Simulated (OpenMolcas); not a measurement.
# Multiconfigurational calculation, with input and output: Cr⁴⁺

System: Cr⁴⁺, among 6 point charges of −2.2 e at 1.81 Å, trigonal antiprism (D3d), axial distortion 1.12, whose field is part of the energies.
Method: state-averaged CASSCF, active space 2 electrons in the shell 3d, basis ANO-RCC-VDZP, DKH2 scalar Hamiltonian, spin-orbit coupling by RASSI with atomic mean-field integrals (OpenMolcas).

### Input file
```
&GATEWAY
Coord
1

Cr 0.0 0.0 0.0
Basis=ANO-RCC-VDZP
Group=XYZ
NoMove
AngMom=0.0 0.0 0.0
AMFI
XField
3 Angstrom 0
0.000000 1.587693 0.869097 -2.200000
1.374983 -0.793847 0.869097 -2.200000
1.374983 0.793847 -0.869097 -2.200000
&SEWARD
&RASSCF
FileOrb=start.orb
Symmetry=1
Spin=3
nActEl=2 0 0
Inactive=3 6
Ras2=5 0
CIRoot=10 10 1
SDav=10
CIMx=300
Iter=120 100
PrWF=0.3
OrbListing=Nothing
MaxOrb=0
>>> COPY $Project.JobIph JOB001
&RASSCF
FileOrb=start.orb
Symmetry=1
Spin=1
nActEl=2 0 0
Inactive=3 6
Ras2=5 0
CIRoot=15 15 1
SDav=15
CIMx=300
Iter=120 100
PrWF=0.3
OrbListing=Nothing
MaxOrb=0
>>> COPY $Project.JobIph JOB002
&RASSI
NrOfJobIphs=2 10 15
1 2 3 4 5 6 7 8 9 10
1 2 3 4 5 6 7 8 9 10 11 12 13 14 15
IphNames
JOB001
JOB002
EJob
SpinOrbit
DIPRint=1.0
SOCoupling=1000.0
Subsets=2
Property=9
'ANGMOM' 1 'ANGMOM' 2 'ANGMOM' 3 'MLTPL  1' 1 'MLTPL  1' 2 'MLTPL  1' 3
'AMFI' 1 'AMFI' 2 'AMFI' 3
SOProperty=3
'ANGMOM' 1 'ANGMOM' 2 'ANGMOM' 3
```

The file start.orb holds starting orbitals from an earlier step. A driver script formed the levels outside the program, from RASSI's spin-orbit matrix and the active-space energies, averaged over the components of each term or state.

Command:
```bash
OMP_NUM_THREADS=1 MOLCAS_MEM=1689 MOLCAS_PROJECT=a pymolcas a.inp > a.log  # once for each step of the input, in one work folder
```

### Log (extracts)
```
--- SEWARD ---
Basis set label: CR.ANO-RCC...5S4P2D1F.

      Electronic valence basis set:
      ------------------
      Associated Effective Charge  24.000000 au
      Associated Actual Charge     24.000000 au
      Nuclear Model: Point charge

      Shell  nPrim  nBasis  Cartesian Spherical Contaminant
         s      21       5        X
         p      15       4        X
         d      10       2                 X
         f       6       1                 X
                  Relativistic Douglas-Kroll-Hess integrals:
                    - DKH order of Hamiltonian: 2
                    - DKH order of Properties : 0
                  Atomic mean-field integrals
--- RASSCF ---
Wave function specifications:
      -----------------------------

      Number of closed shell electrons          18
      Number of electrons in active shells       2
      Max number of holes in RAS1 space          0
      Max nr of electrons in RAS3 space          0
      Number of inactive orbitals                9
      Number of active orbitals                  5
      Number of secondary orbitals              20
      Spin quantum number                      1.0
      State symmetry                             1
Orbital specifications:
      -----------------------

      Symmetry species                           1   2
                                                ag  au
      Frozen orbitals                            0   0
      Inactive orbitals                          3   6
      Active orbitals                            5   0
      RAS1 orbitals                              0   0
      RAS2 orbitals                              5   0
      RAS3 orbitals                              0   0
      Secondary orbitals                         7  13
      Deleted orbitals                           0   0
      Number of basis functions                 15  19
      Number of CSFs                            10
      Number of root(s) required                10
      Iter CI   SX   CI       RASSCF       Energy    max ROT     max BLB   max BLB  Level Ln srch  Step   QN
          iter iter root      energy       change     param      element    value   shift minimum  type update
 Nr of preliminary CI iterations:   1
      Total energies have been shifted. Add                -1000.00 au
        1   1    8    0   -60.98109940    0.00E+00  -2.89E-01*   5  11 2 -6.09E-01*  0.01   0.00    SX    NO
        2   1    8    0   -61.40124131   -4.20E-01* -3.99E-02    6  12 2  1.82E-01*  0.29   0.00    SX    NO
        3   1    7    0   -61.41342717   -1.22E-02* -1.85E-02    5  11 2 -1.84E-02*  0.22   0.00    SX    NO
        4   1    7    0   -61.41406604   -6.39E-04* -1.01E-02    6  12 2  9.91E-03*  0.24   0.00    SX    NO
        5   1    6    0   -61.41412278   -5.67E-05*  4.02E-03    5  11 2 -2.23E-03*  0.23   0.74    QN   YES
        6   1    6    0   -61.41413131   -8.53E-06*  4.98E-04    5  11 2 -1.50E-04*  0.24   0.98    QN   YES
        7   1    5    0   -61.41413138   -7.09E-08* -1.13E-04    6  12 2  1.09E-04*  0.24   0.74    QN   YES
        8   1    3    0   -61.41413139   -1.08E-08* -9.00E-07    6  12 2  7.63E-06   0.24   1.01    QN   YES
        9   1    2    0   -61.41413139   -1.61E-11  -1.58E-07    6  12 2  1.21E-06   0.24   1.20    QN   YES
      Convergence after  9 iterations
       10   1    2    0   -61.41413139   -4.55E-13  -1.58E-07    3  13 1 -4.33E-08   0.24   1.20    QN   YES
      Natural orbitals and occupation numbers for root  1
      sym 1:   0.066612   0.000000   0.933388   0.066612   0.933388
      Natural orbitals and occupation numbers for root  2
      sym 1:   0.933389  -0.000000   0.066611   0.066611   0.933389
      Natural orbitals and occupation numbers for root  3
      sym 1:   0.998301   0.998301   0.000000   0.001699   0.001699
::    RASSCF root number  1 Total energy:  -1061.45948197
::    RASSCF root number  2 Total energy:  -1061.45948195
::    RASSCF root number  3 Total energy:  -1061.45808022
::    RASSCF root number  4 Total energy:  -1061.43952773
::    RASSCF root number  5 Total energy:  -1061.43952771
::    RASSCF root number  6 Total energy:  -1061.42766807
::    RASSCF root number  7 Total energy:  -1061.41157713
::    RASSCF root number  8 Total energy:  -1061.36024474
::    RASSCF root number  9 Total energy:  -1061.36024468
::    RASSCF root number 10 Total energy:  -1061.32547971
--- RASSCF ---
Wave function specifications:
      -----------------------------

      Number of closed shell electrons          18
      Number of electrons in active shells       2
      Max number of holes in RAS1 space          0
      Max nr of electrons in RAS3 space          0
      Number of inactive orbitals                9
      Number of active orbitals                  5
      Number of secondary orbitals              20
      Spin quantum number                      0.0
      State symmetry                             1
Orbital specifications:
      -----------------------

      Symmetry species                           1   2
                                                ag  au
      Frozen orbitals                            0   0
      Inactive orbitals                          3   6
      Active orbitals                            5   0
      RAS1 orbitals                              0   0
      RAS2 orbitals                              5   0
      RAS3 orbitals                              0   0
      Secondary orbitals                         7  13
      Deleted orbitals                           0   0
      Number of basis functions                 15  19
      Number of CSFs                            15
      Number of root(s) required                15
      Iter CI   SX   CI       RASSCF       Energy    max ROT     max BLB   max BLB  Level Ln srch  Step   QN
          iter iter root      energy       change     param      element    value   shift minimum  type update
 Nr of preliminary CI iterations:   1
      Total energies have been shifted. Add                -1000.00 au
        1   1    6    0   -61.32958042    0.00E+00  -1.48E-02    5  12 1 -8.05E-03*  0.23   0.00    SX    NO
        2   1    6    0   -61.33021585   -6.35E-04* -3.31E-03    4  12 2 -8.22E-03*  0.22   0.00    SX    NO
        3   1    6    0   -61.33024733   -3.15E-05*  1.76E-03    4  12 2  1.28E-03*  0.22   0.00    SX    NO
        4   1    6    0   -61.33025002   -2.69E-06* -7.92E-04    4  12 2 -5.65E-04*  0.22   0.00    SX    NO
        5   1    5    0   -61.33025034   -3.15E-07* -2.56E-04    4  12 2  1.57E-04*  0.22   0.73    QN   YES
        6   1    4    0   -61.33025039   -5.42E-08* -9.70E-06    1  12 2 -5.42E-06   0.22   1.00    QN   YES
        7   1    4    0   -61.33025039   -9.50E-11  -2.05E-06    5  10 2 -2.98E-06   0.22   0.79    QN   YES
      Convergence after  7 iterations
        8   1    4    0   -61.33025039   -1.18E-11  -2.05E-06    3  10 1 -2.18E-07   0.22   0.79    QN   YES
      Natural orbitals and occupation numbers for root  1
      sym 1:   0.175411   0.000510   1.648158   0.000510   0.175411
      Natural orbitals and occupation numbers for root  2
      sym 1:   0.067142   0.000013   0.683548   0.203634   1.045663
      Natural orbitals and occupation numbers for root  3
      sym 1:   0.889436   0.000000   0.889421   0.110569   0.110574
::    RASSCF root number  1 Total energy:  -1061.39162248
::    RASSCF root number  2 Total energy:  -1061.38138854
::    RASSCF root number  3 Total energy:  -1061.38138854
::    RASSCF root number  4 Total energy:  -1061.37991098
::    RASSCF root number  5 Total energy:  -1061.37991097
::    RASSCF root number  6 Total energy:  -1061.34100341
::    RASSCF root number  7 Total energy:  -1061.34100335
::    RASSCF root number  8 Total energy:  -1061.33930257
::    RASSCF root number  9 Total energy:  -1061.32824851
::    RASSCF root number 10 Total energy:  -1061.32824849
::    RASSCF root number 11 Total energy:  -1061.31714462
::    RASSCF root number 12 Total energy:  -1061.31471104
::    RASSCF root number 13 Total energy:  -1061.28796410
::    RASSCF root number 14 Total energy:  -1061.28796410
::    RASSCF root number 15 Total energy:  -1061.15394417
--- RASSI ---
SPIN-FREE ENERGIES:
  (Shifted by EMIN (a.u.) =      -1061.4594819741)

 SF State       Relative EMIN(au)   Rel lowest level(eV)    D:o, cm**(-1)      L_eff

     1             0.0000000000        0.0000000000              0.0000         2.9
     2             0.0000000224        0.0000006099              0.0049         2.9
     3             0.0014017565        0.0381437363            307.6500         3.0
     4             0.0199542433        0.5429826223           4379.4502         3.0
     5             0.0199542688        0.5429833145           4379.4558         3.0
     6             0.0318139023        0.8657003825           6982.3445         3.0
     7             0.0479048429        1.3035571838          10513.8977         2.9
    11             0.0678594915        1.8465508349          14893.4369         2.9
    12             0.0780934298        2.1250304804          17139.5267         2.7
    13             0.0780934334        2.1250305785          17139.5275         2.7
    14             0.0795709904        2.1652369530          17463.8138         2.5
    15             0.0795710014        2.1652372531          17463.8162         2.5
     8             0.0992372370        2.7003827859          21780.0560         1.2
     9             0.0992372962        2.7003843974          21780.0690         1.2
    16             0.1184785665        3.2239660362          26003.0397         3.7
    17             0.1184786283        3.2239677158          26003.0533         3.7
    18             0.1201794082        3.2702482953          26376.3313         3.4
    19             0.1312334664        3.5710445423          28802.4167         3.7
    20             0.1312334865        3.5710450898          28802.4211         3.7
    10             0.1340022655        3.6463874052          29410.0978         1.1
    21             0.1423373527        3.8731966809          31239.4380         3.9
    22             0.1447709317        3.9394177400          31773.5469         4.0
    23             0.1715178746        4.6672391330          37643.8223         3.9
    24             0.1715178763        4.6672391812          37643.8227         3.9
    25             0.3055378082        8.3141073107          67057.7978         0.5
     Dipole printing threshold changed to   1.00000000E+00
Eigenvalues of complex Hamiltonian:
   -----------------------------------
  (Shifted by EMIN (a.u.) =      -1061.4594819741)

 SO State       Relative EMIN(au)   Rel lowest level(eV)    D:o, cm**(-1)     J-value

     1            -0.0012303547        0.0000000000              0.0000         1.8
     2            -0.0010623830        0.0045707435             36.8655         2.1
     3            -0.0010623635        0.0045712744             36.8698         2.1
     4            -0.0006554989        0.0156426237            126.1663         2.6
     5            -0.0006554966        0.0156426862            126.1668         2.6
     6             0.0003547605        0.0431331825            347.8926         2.7
     7             0.0021397564        0.0917053963            739.6539         3.1
     8             0.0021397609        0.0917055182            739.6549         3.1
     9             0.0029037587        0.1124949578            907.3330         3.4
    10             0.0197819529        0.5717740186           4611.6685         2.9
    11             0.0197819570        0.5717741301           4611.6694         2.9
    12             0.0200071893        0.5779030127           4661.1021         3.0
    13             0.0200072097        0.5779035680           4661.1066         3.0
    14             0.0201926383        0.5829493363           4701.8035         2.7
    15             0.0202499985        0.5845101867           4714.3926         2.7
    16             0.0316852066        0.8956780523           7224.1307         1.7
    17             0.0316852066        0.8956780513           7224.1307         1.7
    18             0.0319082338        0.9017469321           7273.0795         1.9
    19             0.0480128124        1.3399748395          10807.6259         2.5
    20             0.0481158696        1.3427791693          10830.2444         2.2
    21             0.0481158695        1.3427791670          10830.2444         2.2
    22             0.0679052548        1.8812757730          15173.5124         2.9
    23             0.0780286189        2.1567465438          17395.3340         2.1
    24             0.0780286230        2.1567466561          17395.3349         2.1
    25             0.0795318116        2.1976505006          17725.2467         2.1
    26             0.0795318226        2.1976508013          17725.2491         2.1
    27             0.0983887515        2.7107739754          21863.8666         1.1
    28             0.0984741253        2.7130971161          21882.6040         1.2
    29             0.0992786898        2.7349904301          22059.1855         1.5
    30             0.0992787481        2.7349920178          22059.1983         1.5
    31             0.1001231991        2.7579707001          22244.5339         1.2
    32             0.1001231991        2.7579706999          22244.5339         1.2
    33             0.1185449581        3.2592523006          26287.6426         3.4
    34             0.1185450196        3.2592539725          26287.6561         3.4
    35             0.1201350915        3.3025220345          26636.6366         3.3
    36             0.1311137842        3.6012674825          29046.1811         3.1
    37             0.1311138033        3.6012680011          29046.1853         3.1
    38             0.1341170041        3.6829892582          29705.3117         1.7
    39             0.1342217320        3.6858390481          29728.2968         1.5
    40             0.1342217329        3.6858390735          29728.2970         1.5
    41             0.1423809160        3.9078617567          31519.0307         2.9
Weights of the five most important spin-orbit-free states for each spin-orbit state.

 SO State  Total energy (au)           Spin-free states, spin, and weights
 -------------------------------------------------------------------------------------------------------
    1        -0.001230       3 1.0  0.3781    1 1.0  0.3079    2 1.0  0.3079    4 1.0  0.0027    5 1.0  0.0027
    2        -0.001062       1 1.0  0.7034    3 1.0  0.2456    2 1.0  0.0410    5 1.0  0.0048    4 1.0  0.0034
    3        -0.001062       2 1.0  0.7034    3 1.0  0.2456    1 1.0  0.0410    4 1.0  0.0048    5 1.0  0.0034
    4        -0.000655       2 1.0  0.5162    1 1.0  0.4539    3 1.0  0.0228    4 1.0  0.0059    5 1.0  0.0006
    5        -0.000655       1 1.0  0.5162    2 1.0  0.4539    3 1.0  0.0228    5 1.0  0.0059    4 1.0  0.0006
    6         0.000355       2 1.0  0.4980    1 1.0  0.4980    5 1.0  0.0016    4 1.0  0.0016    6 1.0  0.0008
    7         0.002140       3 1.0  0.7280    1 1.0  0.2676    5 1.0  0.0022    4 1.0  0.0012    6 1.0  0.0008
    8         0.002140       3 1.0  0.7280    2 1.0  0.2676    4 1.0  0.0022    5 1.0  0.0012    6 1.0  0.0008
    9         0.002904       3 1.0  0.6194    2 1.0  0.1902    1 1.0  0.1902   11 0.0  0.0001   21 0.0  0.0001
   10         0.019782       4 1.0  0.5849    5 1.0  0.4068    2 1.0  0.0062    6 1.0  0.0006    7 1.0  0.0005
   11         0.019782       5 1.0  0.5848    4 1.0  0.4069    1 1.0  0.0062    6 1.0  0.0006    7 1.0  0.0005
   12         0.020007       4 1.0  0.8946    5 1.0  0.0878    2 1.0  0.0057    1 1.0  0.0048    6 1.0  0.0037
```

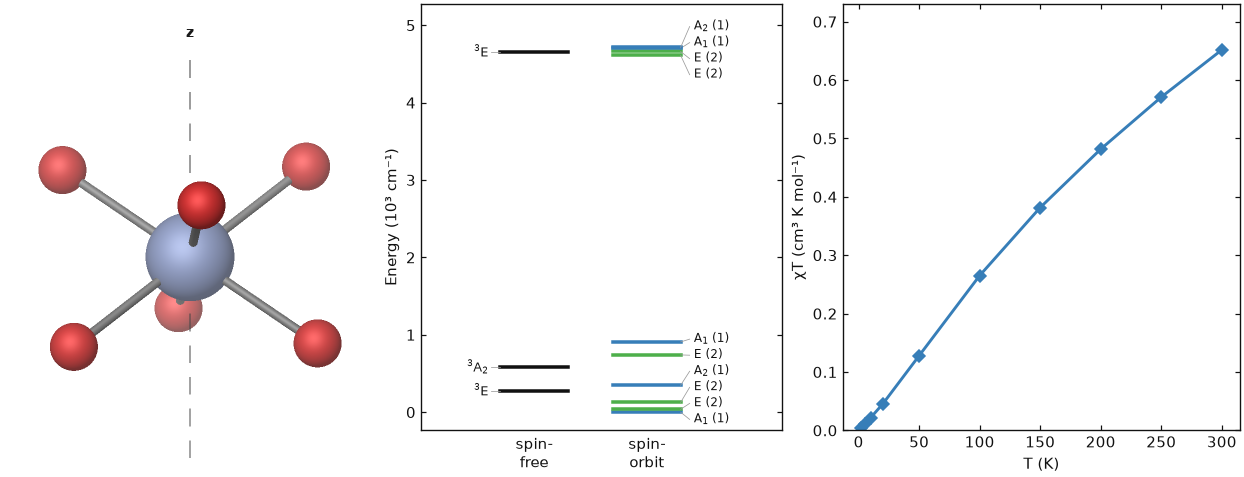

Cr⁴⁺ (3d²) among 6 point charges of −2.2 e at 1.81 Å, arranged as: trigonal antiprism (D3d), axial distortion 1.12, with its levels and susceptibility. Labels give the representation in O, Td, D4 or D3 as the site allows (double group for half-integer spin) where it could be assigned and, in brackets, the degeneracy; spin-free states, where drawn, share the zero of the spin-orbit levels. Powder susceptibility by Van Vleck's formula. The ground level is A₁, non-degenerate, 100 % from states of spin multiplicity 3. The next level lies at 37 cm⁻¹ (E). The lowest spin-free state is ³E, from the free-ion F term; of the same spin there follow at 308 cm⁻¹ (³A₂) and 4,380 cm⁻¹ (³E) above it. χT is close to 0 cm³ K mol⁻¹ at 2 K and 0.652 at 300 K, an effective moment of 2.28 μB.

### Summary

- outcome: converged
- energy of the lowest spin-free term: −1061.45948 hartree
- energy of the lowest spin-orbit level: −1061.46071 hartree
- largest spread among components of a term: 0.0 cm⁻¹
- hardware: 1 thread of Arm Neoverse V1, 24 GiB of memory available, shared host
- wall time: 4.9 s

### Notes

Without dynamic correlation the splittings between terms come out too large, often by 20 to 50 %. Limits: point charges lack covalency, field too small at true ligand charges.
